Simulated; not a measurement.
# Charge states of Au_Ba in BaO

Au on a Ba site (Au_Ba) in BaO (Fm3̄m), in a supercell of 54 atoms. The total energies were computed with r²SCAN. Formation energies are given with chemical potentials of the pure elements. For Ba that is the Ba-rich limit. Other conditions shift all charge states alike, by an amount that depends on the compounds of Au too. Each straight piece belongs to one charge state, whose charge is the slope; dots mark the transition levels.

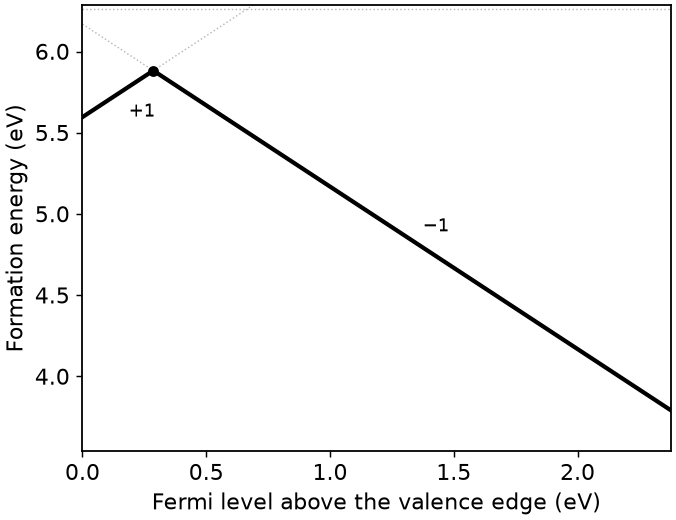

As the Fermi level rises through the gap, the lowest state goes +1 → −1. The transition level is ε(+1/−1) = 0.29 eV, counted from the valence edge. 0 is never the lowest state: the defect goes from +1 straight to −1, which is called negative-U behaviour.

Charge states from +1 to −1 were run. The corrections for finite cell size reach 0.10 eV. The gap is 2.38 eV in r²SCAN, as a rule still less than the measured one. The chemical potential of Au is that of the pure element; where a compound with the host's elements holds it more firmly, the true limit is lower, which raises all these energies alike and leaves the levels alone.

Wall times in the study that this comes from, which may hold more runs than are used here, all on 4 threads of Arm Neoverse V2, shared host:

| run | level | formula | atoms | charge | k-mesh | cutoff | runs | wall time |
| --- | --- | --- | --- | --- | --- | --- | --- | --- |
| relaxation of atoms | r2SCAN | Ba26AuO27 | 54 | -1 | 1×1×1 | 500 eV | 1 | 5.8 min |
| relaxation of atoms | r2SCAN, spin-polarised | Ba26AuO27 | 54 | 0 | 1×1×1 | 500 eV | 1 | 14 min |
| relaxation of atoms | r2SCAN | Ba26AuO27 | 54 | +1 | 1×1×1 | 500 eV | 1 | 8.6 min |
| relaxation of atoms | r2SCAN, spin-polarised | Ba26AuO27 | 54 | +1 | 1×1×1 | 500 eV | 1 | 15 min |
| SCF and bands | r2SCAN | BaO | 2 | 0 | 3×3×3 | 500 eV | 1 | 1.3 s |
| SCF, from a saved state | r2SCAN | Ba26AuO27 | 54 | -1 | 2×2×2 | 500 eV | 1 | 2.2 min |
| SCF, from a saved state | r2SCAN, spin-polarised | Ba26AuO27 | 54 | 0 | 2×2×2 | 500 eV | 3 | 6 to 9.2 min each |
| SCF and fields at the nuclei, from a saved state | r2SCAN, spin-polarised | Ba26AuO27 | 54 | 0 | 2×2×2 | 500 eV | 1 | 4.4 min |
| SCF, from a saved state | r2SCAN | Ba26AuO27 | 54 | +1 | 2×2×2 | 500 eV | 1 | 2.3 min |
| SCF and fields at the nuclei, from a saved state | r2SCAN, spin-polarised | Ba26AuO27 | 54 | +1 | 2×2×2 | 500 eV | 1 | 6.6 min |
| SCF and bands | r2SCAN | BaO | 2 | 0 | 6×6×6 | 500 eV | 1 | 1.6 s |
| place-levels (post-processing) | r2SCAN | Ba26AuO27 | 54 | 0 | – | – | 1 | 0.37 s |

Each time is that of one step. Some steps read the files of earlier runs, which need not all be listed here.
